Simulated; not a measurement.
Run report: SiN₂H₃F, geometry relaxation (part 1 of 2)

SiN₂H₃F, SMILES N#N.[SiH3]F, computed with RKS PBE-D4/def2-SVP.

Figures and captions count atoms from 1; the log counts them from 0 in places.

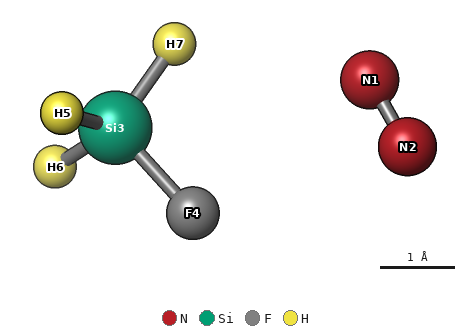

Fig. 1: The structure as given in the input (ball-and-stick view, seen at a tilt; atoms are numbered from 1 in the order of the input).

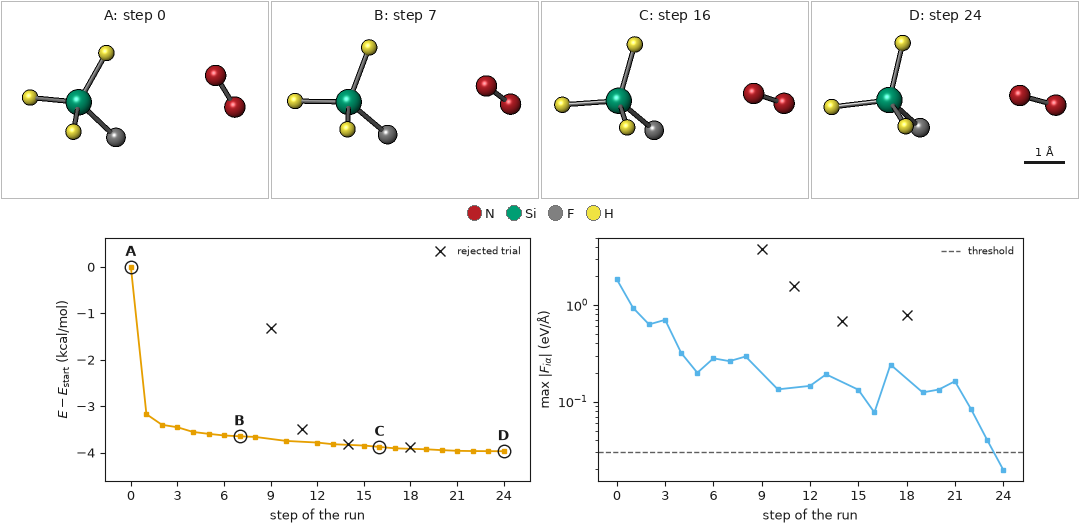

Fig. 2: Frames of the relaxation (ball-and-stick view, seen at a tilt) above the curves, on which the letters mark them (the first geometry is step 0 here and step 1 in the log).

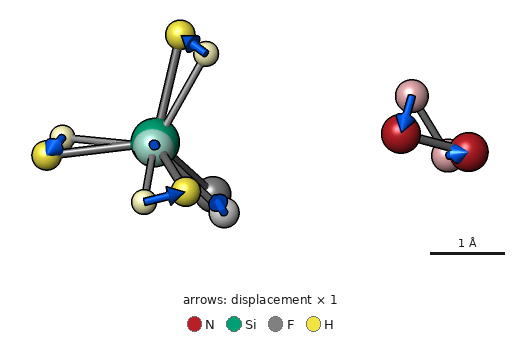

Fig. 3: Start (faint) and end (solid) with the displacements as blue arrows, at true length (ball-and-stick view, seen at a tilt). The two geometries are laid on each other by the best rigid fit. The largest moves after the best rigid fit, 0.59 Å, are those of N1 and H5. Largest moves by element: H 0.59 Å, N 0.59 Å, F 0.53 Å, Si 0.13 Å. Among the contacts that change: Si3–H5 1.454 → 1.500 Å, Si3–F4 1.607 → 1.641 Å, N1–N2 1.098 → 1.112 Å. Among the angles that change: F4–Si3–H5 104.9° → 109.0°, H6–Si3–H7 113.6° → 110.0°, H5–Si3–H6 113.5° → 110.0°. After 24 geometry steps the energy has fallen by 3.97 kcal/mol. Largest force component: 1.8 eV/Å at the start, 0.02 eV/Å at the end. The line search rejected the trial steps at points 9, 11, 14, 18 (counted from 0) and went back. (Atoms are counted from 1 in the order of the input.)

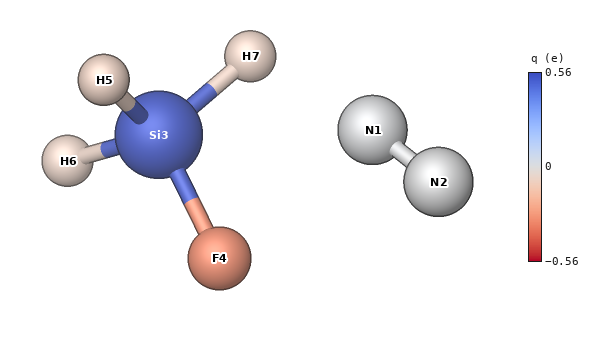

Fig. 4: Mulliken charges, as the colour of each atom (ball-and-stick view, seen at a tilt; atoms are numbered from 1 in the order of the input; Mulliken charges depend strongly on the basis). By element: N 0.00 to +0.01, Si +0.53, F −0.32 and H −0.08 to −0.07 e.

These pictures come from the run below.

**Input**
```yaml
crystal:
  periodic: [false, false, false]
  atoms:
    - {symbol: N, position_ang: [0.130800, 0.517100, -2.426700]}
    - {symbol: N, position_ang: [-0.053200, -0.428200, -2.953700]}
    - {symbol: Si, position_ang: [0.008900, 0.052300, 1.138000]}
    - {symbol: F, position_ang: [-0.399800, -1.099500, 0.093800]}
    - {symbol: H, position_ang: [1.352700, -0.296100, 1.570600]}
    - {symbol: H, position_ang: [-0.981800, -0.035100, 2.198700]}
    - {symbol: H, position_ang: [-0.057700, 1.289600, 0.379300]}
basis:
  gaussian: {orbitals: def2-SVP}
hamiltonian: {xc: pbe, dispersion: d4}
relax: {f_tol: 0.03, max_steps: 250}
```

Launch command:
```bash
dft run in.yaml --threads 4 --pin off --events-out ev --progress --plain --max-ram 9574MiB
```

**The program's output**
```
Functional definition: PBE
  name "PBE"
  cite "Perdew, Burke & Ernzerhof, Phys. Rev. Lett. 77, 3865 (1996) doi:10.1103/PhysRevLett.77.3865"
  parent pbe
  parameter kappa = 0.804
  parameter beta = 0.06672455060314922
  exchange = pbe_x(kappa = kappa, mu = beta*pi^2/3)
  correlation = pbe_c(beta = beta)
862 factors; their error is unknown
mean field evaluation 1: about -13604.9235 eV, gradient 3.7e1 eV
mean field evaluation 2: about -13601.9033 eV, gradient 6.0e1 eV
mean field evaluation 4: about -13607.5201 eV, gradient 2.5e0 eV
mean field evaluation 8: about -13607.5336 eV, gradient 2.1e-1 eV
mean field evaluation 16: about -13607.4660 eV, gradient 2.7e-5 eV
mean field -13607.46603499 eV, -500.0651533143 hartree, gradient 2.7e-5 eV, S^2 0.000000; 0 other end points of the search recorded, 0 dependent functions left out
the calculation of the forces begins
reference -13607.46606378 eV, -500.0651543722 hartree; 20, 20 occupied and 55, 55 virtual orbitals, 862 factors
relax step   1: F+E_penalty+E_count = -13607.55360732 eV  Δ(F+E_penalty+E_count) = +0.000e0 eV  max|allowed force component| = 1.843e0 eV/Å  Δτ_max = 0.0000 Å  (26 SCF iters, accepted)
these checks for a lower state are left out or cut short: starts, cluster_reference, orbital_swaps, neighbouring_geometries, increment
862 factors; their error is unknown
mean field -13607.60613337 eV, -500.0703018345 hartree, gradient 5.2e-6 eV, S^2 0.000000; 0 other end points of the search recorded, 0 dependent functions left out
[... from here on the field's lines of each further geometry are left out, up to the last ...]
relax step   2: F+E_penalty+E_count = -13607.69106632 eV  Δ(F+E_penalty+E_count) = -1.375e-1 eV  max|allowed force component| = 9.385e-1 eV/Å  Δτ_max = 0.1293 Å  (27 SCF iters, accepted)
relax step   3: F+E_penalty+E_count = -13607.70099091 eV  Δ(F+E_penalty+E_count) = -9.925e-3 eV  max|allowed force component| = 6.298e-1 eV/Å  Δτ_max = 0.1051 Å  (26 SCF iters, accepted)
relax step   4: F+E_penalty+E_count = -13607.70328812 eV  Δ(F+E_penalty+E_count) = -2.297e-3 eV  max|allowed force component| = 7.025e-1 eV/Å  Δτ_max = 0.0849 Å  (25 SCF iters, accepted)
relax step   5: F+E_penalty+E_count = -13607.70766849 eV  Δ(F+E_penalty+E_count) = -4.380e-3 eV  max|allowed force component| = 3.184e-1 eV/Å  Δτ_max = 0.1186 Å  (32 SCF iters, accepted)
relax step   6: F+E_penalty+E_count = -13607.70943802 eV  Δ(F+E_penalty+E_count) = -1.770e-3 eV  max|allowed force component| = 1.988e-1 eV/Å  Δτ_max = 0.0328 Å  (27 SCF iters, accepted)
relax step   7: F+E_penalty+E_count = -13607.71095177 eV  Δ(F+E_penalty+E_count) = -1.514e-3 eV  max|allowed force component| = 2.805e-1 eV/Å  Δτ_max = 0.0694 Å  (26 SCF iters, accepted)
relax step   8: F+E_penalty+E_count = -13607.71174454 eV  Δ(F+E_penalty+E_count) = -7.928e-4 eV  max|allowed force component| = 2.621e-1 eV/Å  Δτ_max = 0.0302 Å  (29 SCF iters, accepted)
relax step   9: F+E_penalty+E_count = -13607.71230924 eV  Δ(F+E_penalty+E_count) = -5.647e-4 eV  max|allowed force component| = 2.931e-1 eV/Å  Δτ_max = 0.0283 Å  (28 SCF iters, accepted)
relax step  10: F+E_penalty+E_count = -13607.61026267 eV  Δ(F+E_penalty+E_count) = +1.020e-1 eV  max|allowed force component| = 3.849e0 eV/Å  Δτ_max = 0.1535 Å  (32 SCF iters, rejected (line search))
relax step  11: F+E_penalty+E_count = -13607.71605804 eV  Δ(F+E_penalty+E_count) = -3.749e-3 eV  max|allowed force component| = 1.338e-1 eV/Å  Δτ_max = 0.0766 Å  (26 SCF iters, accepted)
relax step  12: F+E_penalty+E_count = -13607.70467703 eV  Δ(F+E_penalty+E_count) = +1.138e-2 eV  max|allowed force component| = 1.563e0 eV/Å  Δτ_max = 0.0958 Å  (33 SCF iters, rejected (line search))
relax step  13: F+E_penalty+E_count = -13607.71758349 eV  Δ(F+E_penalty+E_count) = -1.525e-3 eV  max|allowed force component| = 1.453e-1 eV/Å  Δτ_max = 0.0462 Å  (27 SCF iters, accepted)
relax step  14: F+E_penalty+E_count = -13607.71910976 eV  Δ(F+E_penalty+E_count) = -1.526e-3 eV  max|allowed force component| = 1.913e-1 eV/Å  Δτ_max = 0.0490 Å  (26 SCF iters, accepted)
relax step  15: F+E_penalty+E_count = -13607.71890266 eV  Δ(F+E_penalty+E_count) = +2.071e-4 eV  max|allowed force component| = 6.795e-1 eV/Å  Δτ_max = 0.0730 Å  (26 SCF iters, rejected (line search))
relax step  16: F+E_penalty+E_count = -13607.72036636 eV  Δ(F+E_penalty+E_count) = -1.257e-3 eV  max|allowed force component| = 1.326e-1 eV/Å  Δτ_max = 0.0365 Å  (27 SCF iters, accepted)
relax step  17: F+E_penalty+E_count = -13607.72164947 eV  Δ(F+E_penalty+E_count) = -1.283e-3 eV  max|allowed force component| = 7.708e-2 eV/Å  Δτ_max = 0.0363 Å  (27 SCF iters, accepted)
relax step  18: F+E_penalty+E_count = -13607.72296172 eV  Δ(F+E_penalty+E_count) = -1.312e-3 eV  max|allowed force component| = 2.414e-1 eV/Å  Δτ_max = 0.0549 Å  (25 SCF iters, accepted)
relax step  19: F+E_penalty+E_count = -13607.72164399 eV  Δ(F+E_penalty+E_count) = +1.318e-3 eV  max|allowed force component| = 7.875e-1 eV/Å  Δτ_max = 0.0673 Å  (26 SCF iters, rejected (line search))
relax step  20: F+E_penalty+E_count = -13607.72385810 eV  Δ(F+E_penalty+E_count) = -8.964e-4 eV  max|allowed force component| = 1.244e-1 eV/Å  Δτ_max = 0.0336 Å  (28 SCF iters, accepted)
relax step  21: F+E_penalty+E_count = -13607.72464545 eV  Δ(F+E_penalty+E_count) = -7.873e-4 eV  max|allowed force component| = 1.331e-1 eV/Å  Δτ_max = 0.0411 Å  (27 SCF iters, accepted)
relax step  22: F+E_penalty+E_count = -13607.72529274 eV  Δ(F+E_penalty+E_count) = -6.473e-4 eV  max|allowed force component| = 1.622e-1 eV/Å  Δτ_max = 0.0619 Å  (25 SCF iters, accepted)
relax step  23: F+E_penalty+E_count = -13607.72551420 eV  Δ(F+E_penalty+E_count) = -2.215e-4 eV  max|allowed force component| = 8.369e-2 eV/Å  Δτ_max = 0.0256 Å  (27 SCF iters, accepted)
relax step  24: F+E_penalty+E_count = -13607.72561687 eV  Δ(F+E_penalty+E_count) = -1.027e-4 eV  max|allowed force component| = 4.012e-2 eV/Å  Δτ_max = 0.0156 Å  (27 SCF iters, accepted)
the calculation of the forces begins
reference -13607.63807537 eV, -500.0714756816 hartree; 20, 20 occupied and 55, 55 virtual orbitals, 862 factors
relax step  25: F+E_penalty+E_count = -13607.72568825 eV  Δ(F+E_penalty+E_count) = -7.139e-5 eV  max|allowed force component| = 1.969e-2 eV/Å  Δτ_max = 0.0169 Å  (27 SCF iters, accepted)
862 factors; their error is unknown
mean field evaluation 192: about -13601.8585 eV, gradient 6.1e1 eV
mean field -13607.63804749 eV, -500.0714746570 hartree, gradient 1.8e-5 eV, S^2 0.000000; 1 other end points of the search recorded, 0 dependent functions left out
the calculation of the forces begins
reference -13607.63807537 eV, -500.0714756816 hartree; 20, 20 occupied and 55, 55 virtual orbitals, 862 factors
Total energy: -13607.72571613 eV, -500.0746964201 hartree
Atom 0 at     0.476965     0.115289    -2.193601 Å, force    -0.005300    -0.007740    -0.019673 eV/Å
Atom 1 at     0.204746    -0.304463    -3.186196 Å, force     0.005515     0.007331     0.019689 eV/Å
Atom 2 at    -0.113734     0.065727     1.094043 Å, force    -0.008177    -0.003101    -0.008811 eV/Å
Atom 3 at    -0.915762    -0.996597     0.134014 Å, force     0.003319     0.005408     0.004228 eV/Å
Atom 4 at     1.359692    -0.191935     0.984643 Å, force     0.005365    -0.000879     0.000079 eV/Å
Atom 5 at    -0.569580    -0.151127     2.508251 Å, force    -0.000545    -0.001536     0.004287 eV/Å
Atom 6 at    -0.442427     1.463205     0.658846 Å, force    -0.000176     0.000518     0.000202 eV/Å
Dipole moment:     0.138673     0.174639     0.121017 e Å
```

**Trajectory as extended XYZ (Å, eV, eV/Å), 25 frames, from step=1 to step=25**
```
7
Properties=species:S:1:pos:R:3:forces:R:3 step=1 energy=-13607.55361
N     0.1308    0.5171   -2.4267    0.3630   1.8290   1.0046
N    -0.0532   -0.4282   -2.9537   -0.3623  -1.8429  -1.0257
Si    0.0089    0.0523    1.1380   -0.0691  -0.1978  -0.1580
F    -0.3998   -1.0995    0.0938   -0.3669  -1.0150  -0.9544
H     1.3527   -0.2961    1.5706    0.8584   0.0615   0.4793
H    -0.9818   -0.0351    2.1987   -0.4734   0.2025   0.8378
H    -0.0577    1.2896    0.3793    0.0503   0.9626  -0.1836
7
Properties=species:S:1:pos:R:3:forces:R:3 step=2 energy=-13607.69107
N     0.1673    0.5288   -2.5502   -0.2373  -0.9385  -0.4227
N    -0.0874   -0.4591   -3.0098    0.2356   0.9250   0.4378
Si   -0.0058    0.0161    1.1433    0.0857   0.2184   0.1175
F    -0.4074   -1.1238    0.0572   -0.1407  -0.3870  -0.3751
H     1.3710   -0.2703    1.6342    0.1892  -0.0171   0.0974
H    -0.9846   -0.0316    2.2635   -0.1335   0.0047   0.1880
H    -0.0532    1.3400    0.4618    0.0010   0.1945  -0.0428
7
Properties=species:S:1:pos:R:3:forces:R:3 step=3 energy=-13607.70099
N     0.1933    0.4896   -2.4563   -0.1991  -0.6298  -0.3537
N    -0.1206   -0.4587   -2.9553    0.2050   0.6298   0.3130
Si   -0.0058    0.0198    1.1078    0.0622   0.1737   0.1482
F    -0.3991   -1.1107   -0.0061   -0.0557  -0.1431  -0.1014
H     1.3785   -0.2628    1.6145    0.0043  -0.0080  -0.0106
H    -0.9894   -0.0474    2.2396   -0.0133  -0.0189  -0.0102
H    -0.0571    1.3702    0.4558   -0.0034  -0.0037   0.0147
7
Properties=species:S:1:pos:R:3:forces:R:3 step=4 energy=-13607.70329
N     0.2393    0.4615   -2.5081   -0.3013  -0.7025  -0.3956
N    -0.1598   -0.4430   -3.0290    0.3023   0.6932   0.3944
Si   -0.0062    0.0249    1.1354    0.0282   0.0709   0.0565
F    -0.3923   -1.1064    0.0164   -0.0344  -0.0842  -0.0847
H     1.3804   -0.2530    1.6354    0.0162   0.0022   0.0094
H    -0.9922   -0.0588    2.2627   -0.0099  -0.0060   0.0129
H    -0.0692    1.3749    0.4871   -0.0011   0.0264   0.0070
7
Properties=species:S:1:pos:R:3:forces:R:3 step=5 energy=-13607.70767
N     0.3203    0.3871   -2.4636    0.2082   0.3048   0.2646
N    -0.1739   -0.3890   -3.0818   -0.2073  -0.3184  -0.2607
Si   -0.0174    0.0309    1.1353   -0.0297  -0.0433   0.0020
F    -0.4397   -1.1116    0.0340    0.0121   0.0359   0.0010
H     1.3917   -0.2307    1.5796    0.0071   0.0024   0.0004
H    -0.9583   -0.0688    2.3020    0.0166   0.0057  -0.0089
H    -0.1227    1.3821    0.4945   -0.0071   0.0129   0.0016
```

The run behind this (7 atoms in its input) took 13 s (wall time) on 4 threads of Arm Neoverse V2. The host was shared, and the program was a development build.
